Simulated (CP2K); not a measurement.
# C2H4F2 (SMILES CC(F)F): wB97X/6-311+G(d,p)

Aim: the energy change on altering one bond length of C2H4F2 at wB97X/6-311+G**, from 2 runs. 

The results are computed with CP2K 2026.2.

**The experiment to reproduce.**

NIST CCCBDB quotes, for the gas: dipole moment 2.27 D.

The results are compared with them further down.

### Step 1. The system as given

C2H4F2: 8 atoms, total charge 0, spin state singlet. As SMILES, `CC(F)F`. The coordinates come from a PBE0-D4/def2-TZVP relaxation.

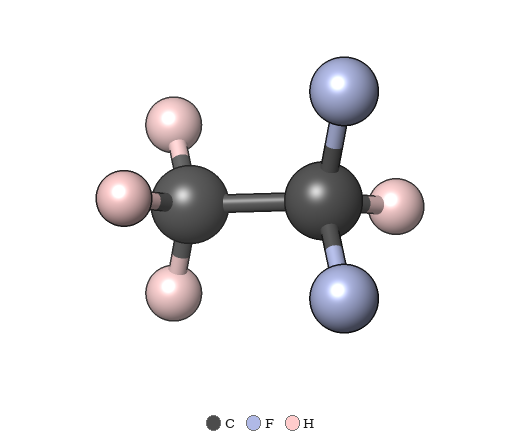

The structure, seen from a chosen angle (carbon dark grey, fluorine light blue, hydrogen pink).

### Step 2. The energy at wB97X/6-311+G(d,p)

calc.inp

```
&GLOBAL
 PROJECT_NAME calc
 RUN_TYPE ENERGY
 PRINT_LEVEL MEDIUM
&END GLOBAL

&FORCE_EVAL
 METHOD QUICKSTEP
 &DFT
  BASIS_SET_FILE_NAME ./6_311pgss.basis
  POTENTIAL_FILE_NAME POTENTIAL
  ! Quickstep
  &QS
   METHOD GAPW
   EPS_DEFAULT 1.0E-10
  &END QS
  ! real-space grids
  &MGRID
   CUTOFF 280
   REL_CUTOFF 50
   NGRIDS 4
  &END MGRID
  ! no periodic images
  &POISSON
   PERIODIC NONE
   POISSON_SOLVER MULTIPOLE
  &END POISSON
  ! self-consistent field
  &SCF
   SCF_GUESS ATOMIC
   EPS_SCF 1.0E-07
   MAX_SCF 80
   ADDED_MOS 10
   &DIAGONALIZATION
    ALGORITHM STANDARD
   &END DIAGONALIZATION
   &MIXING
    METHOD DIRECT_P_MIXING
    ALPHA 0.4
   &END MIXING
  &END SCF
  ! functional
  &XC
   &XC_FUNCTIONAL
    &HYB_GGA_XC_WB97X
    &END HYB_GGA_XC_WB97X
   &END XC_FUNCTIONAL
   &HF
    FRACTION 1.0
    &SCREENING
     EPS_SCHWARZ 1.0E-10
    &END SCREENING
    &INTERACTION_POTENTIAL
     POTENTIAL_TYPE MIX_CL
     SCALE_COULOMB 0.157706
     SCALE_LONGRANGE 0.842294
     OMEGA 0.3
    &END INTERACTION_POTENTIAL
    &MEMORY
     MAX_MEMORY 1050
    &END MEMORY
   &END HF
  &END XC
  &PRINT
   &MOMENTS
    PERIODIC F
    REFERENCE COM
    MAX_MOMENT 1
   &END MOMENTS
   &MO ON
    ENERGIES T
    OCCUPATION_NUMBERS T
    NDIGITS 6
    &EACH
     QS_SCF 0
    &END EACH
    ADD_LAST NUMERIC
   &END MO
   &LOWDIN ON
   &END LOWDIN
   &HIRSHFELD OFF
   &END HIRSHFELD
  &END PRINT
 &END DFT
 &SUBSYS
  ! vacuum box
  &CELL
   ABC 10.6 11 10.9
   PERIODIC NONE
  &END CELL
  &COORD
   UNIT bohr
   C      0.0062361     1.4694510     0.0440306
   C     -0.0982658    -1.3572013    -0.0154958
   F      1.7489415    -2.3496855     1.4722856
   F      0.3178519    -2.2149480    -2.4035427
   H      1.8545772     2.1011865    -0.6149169
   H     -0.2970649     2.1406818     1.9687167
   H     -1.4569788     2.2499079    -1.1791891
   H     -1.9012535    -2.1474848     0.6226648
  &END COORD
  &TOPOLOGY
   &CENTER_COORDINATES
   &END CENTER_COORDINATES
  &END TOPOLOGY
  &KIND C
   BASIS_SET 6-311pGss
   POTENTIAL ALL
   LEBEDEV_GRID 194
   RADIAL_GRID 100
  &END KIND
  &KIND F
   BASIS_SET 6-311pGss
   POTENTIAL ALL
   LEBEDEV_GRID 194
   RADIAL_GRID 100
  &END KIND
  &KIND H
   BASIS_SET 6-311pGss
   POTENTIAL ALL
   LEBEDEV_GRID 194
   RADIAL_GRID 100
  &END KIND
 &END SUBSYS
&END FORCE_EVAL
```

Command:

```sh
$ OMP_NUM_THREADS=1 cp2k.psmp -i calc.inp > calc.out 2>&1
```

The log of the run:

```text
CP2K| version string:                                       CP2K version 2026.2
[...]
 GLOBAL| Method name                                                        CP2K
[...]
 GLOBAL| Run type                                                         ENERGY
[...]
 DFT| Spin restricted Kohn-Sham (RKS) calculation                            RKS
 DFT| Multiplicity                                                             1
[...]
 DFT| Charge                                                                   0
[...]
 FUNCTIONAL| HYB_GGA_XC_WB97X:
[...]
 QS| Method:                                                                GAPW
[...]
 QS| Density cutoff [a.u.]:                                                140.0
[...]
 QS| Relative density cutoff [a.u.]:                                        25.0
[...]
                             - Atoms:                                          8
[...]
                             - Spherical basis functions:                    112
[...]
 Number of electrons:                                                         34
[...]
     1 P_Mix/Diag. 0.40E+00    5.5     0.37807505      -279.1527063779 -2.79E+02
[...]
    15 DIIS/Diag.  0.37E-06    1.6     0.00000007      -278.3338753086  5.68E-14
  *** SCF run converged in    15 steps ***
[...]
  Overlap energy of the core charge distribution:               0.00000350131757
  Self energy of the core charge distribution:               -272.99416844317636
  Core Hamiltonian energy:                                    -21.80787476981403
  Hartree energy:                                              73.36667560994623
  Exchange-correlation energy:                                 -8.62444855363622
  Hartree-Fock Exchange energy:                                -9.59205234594410
[...]
                     Mulliken Population Analysis
 #  Atom  Element  Kind  Atomic population                           Net charge
       1     C        1          6.402841                             -0.402841
       2     C        1          5.944985                              0.055015
       3     F        2          9.152424                             -0.152424
       4     F        2          9.152695                             -0.152695
       5     H        3          0.829953                              0.170047
       6     H        3          0.836929                              0.163071
       7     H        3          0.837172                              0.162828
       8     H        3          0.843001                              0.156999
 # Total charge                             34.000000                  0.000000
[...]
  Dipole moment [Debye]
    X= -0.1579953E+01 Y=  0.1758828E+01 Z=  0.6466557E+00  Total=      2.4511000
 ENERGY| Total FORCE_EVAL ( QS ) energy [hartree]           -278.333875308584993
[...]
```

Wall time 29 s (1 thread of Arm Neoverse V1, shared host); peak memory 0.8 GiB.

### Step 3. The distorted shape

mol.inp

```
&GLOBAL
  PROJECT_NAME mol
  RUN_TYPE ENERGY
  PRINT_LEVEL MEDIUM
&END

&FORCE_EVAL
  METHOD QS
  &DFT
    BASIS_SET_FILE_NAME ./6_311pgss.basis
    POTENTIAL_FILE_NAME POTENTIAL
    ! Quickstep
    &QS
      METHOD GAPW
      EPS_DEFAULT 1.0E-10
    &END
    &MGRID
      CUTOFF 280
      REL_CUTOFF 50
      NGRIDS 4
    &END
    &POISSON
      PERIODIC NONE
      POISSON_SOLVER MULTIPOLE
    &END
    &SCF
      SCF_GUESS ATOMIC
      EPS_SCF 1.0E-06
      MAX_SCF 40
      &OT
        MINIMIZER DIIS
        PRECONDITIONER FULL_ALL
      &END
      &OUTER_SCF
        EPS_SCF 1.0E-06
        MAX_SCF 10
      &END
    &END
    &XC
      &XC_FUNCTIONAL
        &HYB_GGA_XC_WB97X
        &END
      &END
      ! exact exchange
      &HF
        FRACTION 1.0
        &SCREENING
          EPS_SCHWARZ 1.0E-10
        &END
        &INTERACTION_POTENTIAL
          POTENTIAL_TYPE MIX_CL
          SCALE_COULOMB 0.157706
          SCALE_LONGRANGE 0.842294
          OMEGA 0.3
        &END
        &MEMORY
          MAX_MEMORY 1050
        &END
      &END
    &END
    &PRINT
      &MOMENTS
        PERIODIC F
        REFERENCE COM
        MAX_MOMENT 1
      &END
      &MO_CUBES
        NLUMO 5
        NHOMO -1
        WRITE_CUBE F
      &END
      &LOWDIN ON
      &END
      &HIRSHFELD OFF
      &END
    &END
  &END
  ! atoms, cell and kinds
  &SUBSYS
    &CELL
      ABC 11.1 11.1 10.9
      PERIODIC NONE
    &END
    &COORD
      UNIT bohr
      C      0.9076525     1.8645588    -0.2750232
      C      0.8031506    -0.9620936    -0.3345496
      F      2.6503579    -1.9545777     1.1532318
      F      1.2192683    -1.8198403    -2.7225965
      H      2.7559936     2.4962942    -0.9339707
      H      0.6043514     2.5357895     1.6496629
      H     -0.5555625     2.6450156    -1.4982429
      H     -1.9012535    -2.1474848     0.6226648
    &END
    &TOPOLOGY
      &CENTER_COORDINATES
      &END
    &END
    &KIND C
      BASIS_SET 6-311pGss
      POTENTIAL ALL
      LEBEDEV_GRID 194
      RADIAL_GRID 100
    &END
    &KIND F
      BASIS_SET 6-311pGss
      POTENTIAL ALL
      LEBEDEV_GRID 194
      RADIAL_GRID 100
    &END
    &KIND H
      BASIS_SET 6-311pGss
      POTENTIAL ALL
      LEBEDEV_GRID 194
      RADIAL_GRID 100
    &END
  &END
&END
```

Command:

```sh
$ OMP_NUM_THREADS=1 cp2k.psmp -i mol.inp -o mol.out
```

The log of the run (excerpt; [...] marks lines left out):

```text
CP2K| version string:                                       CP2K version 2026.2
[...]
 GLOBAL| Method name                                                        CP2K
[...]
 GLOBAL| Run type                                                         ENERGY
[...]
 DFT| Spin restricted Kohn-Sham (RKS) calculation                            RKS
 DFT| Multiplicity                                                             1
[...]
 DFT| Charge                                                                   0
[...]
 FUNCTIONAL| HYB_GGA_XC_WB97X:
[...]
 QS| Method:                                                                GAPW
[...]
 QS| Density cutoff [a.u.]:                                                140.0
[...]
 QS| Relative density cutoff [a.u.]:                                        25.0
[...]
                             - Atoms:                                          8
[...]
                             - Spherical basis functions:                    112
[...]
 Number of electrons:                                                         34
[...]
     1 OT DIIS     0.15E+00    5.5     0.28534504      -262.1093302913 -2.62E+02
[...]
     6 OT DIIS     0.15E+00    1.7     0.00000042      -278.2576478792 -5.24E-10
  *** SCF run converged in     6 steps ***
[...]
  Overlap energy of the core charge distribution:               0.00000273224944
  Self energy of the core charge distribution:               -272.99416844317636
  Core Hamiltonian energy:                                    -22.18991552004609
  Hartree energy:                                              73.72888428179724
  Exchange-correlation energy:                                 -8.51776171892489
  Hartree-Fock Exchange energy:                                -9.54878293039686
[...]
                     Mulliken Population Analysis
 #  Atom  Element  Kind  Atomic population                           Net charge
       1     C        1          6.384810                             -0.384810
       2     C        1          6.016728                             -0.016728
       3     F        2          9.095899                             -0.095899
       4     F        2          9.096259                             -0.096259
[...]
  Dipole moment [Debye]
    X= -0.9372772E+00 Y=  0.2012416E+01 Z=  0.4179431E+00  Total=      2.2589779
[...]
 HOMO - LUMO gap [eV] :   12.466395
 ENERGY| Total FORCE_EVAL ( QS ) energy [hartree]           -278.257647879156252
[...]
```

Wall time 88 s (1 thread of Arm Neoverse V1, shared host); peak memory 0.87 GiB.

### Step 4. Summary of results

Level: wB97X/6-311+G**.

```
                                                         quantity          value
                                        first shape: total energy  -278.33388 Eh
                                       first shape: dipole moment         2.45 D
                                         first shape: HOMO energy      -12.30 eV
                                         first shape: LUMO energy        2.08 eV
                                       first shape: HOMO–LUMO gap       14.38 eV
                                    distorted shape: total energy  -278.25765 Eh
                                   distorted shape: dipole moment         2.26 D
                                     distorted shape: HOMO energy      -11.20 eV
                                     distorted shape: LUMO energy        1.27 eV
                                   distorted shape: HOMO–LUMO gap       12.47 eV
energy change with the C2–H8 bond stretched from 1.095 to 1.643 Å       2.074 eV
```

In words: With the C2–H8 bond stretched from 1.095 to 1.643 Å the energy rises by 2.07 eV (200 kJ/mol). The first shape isn't relaxed at this level, so the change isn't measured from a minimum. Experiment gives 2.27 D for the dipole moment (NIST CCCBDB), so the computed value is 0.18 D (8 %) too high.
